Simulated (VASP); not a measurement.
# Bands of TlBiS₂ along high-symmetry lines

TlBiS₂, trigonal, space group R3̄m (No. 166), with a = 4.104 Å and c = 21.872 Å. The plot shows bands taken from an LDA calculation by VASP (a plane-wave cutoff of 350 eV and 10 × 10 × 10 k-points). Dots are the computed points. Zero is the top of the valence band.

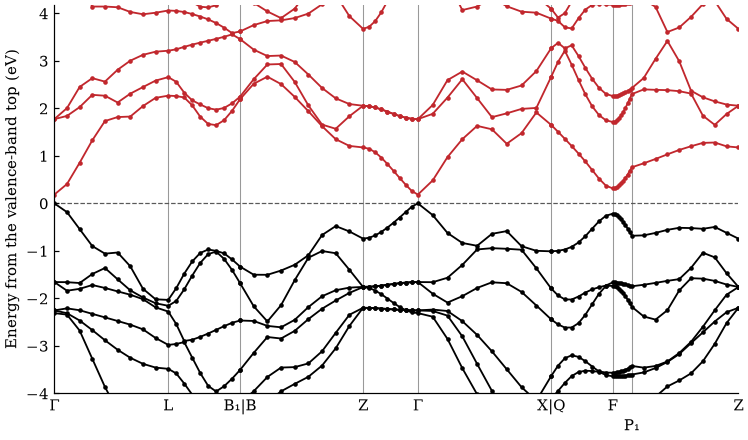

Both band edges lie at Γ on this path. The gap is 0.18 eV and direct on this path, to within 0.01 eV. No spin–orbit coupling is included, which for Bi and Tl changes the bands noticeably.

| point | highest filled (eV) | lowest empty (eV) | difference (eV) |
| --- | --- | --- | --- |
| Γ | 0.00 | 0.18 | 0.18 |
| L | −2.03 | 2.27 | 4.30 |
| B₁ | −1.33 | 2.19 | 3.52 |
| B | −1.33 | 2.19 | 3.52 |
| Z | −0.74 | 1.18 | 1.92 |
| X | −1.01 | 1.65 | 2.66 |
| Q | −1.01 | 1.65 | 2.66 |
| F | −0.22 | 0.32 | 0.53 |
| P₁ | −0.68 | 0.76 | 1.44 |

Cost of the run (VASP, SCF and bands, LDA, TlBiS2, 4 atoms, k-mesh 10×10×10, cutoff 350 eV): 39 s of wall time on 8 MPI ranks of Intel Xeon 6975P-C (Granite Rapids), shared host.
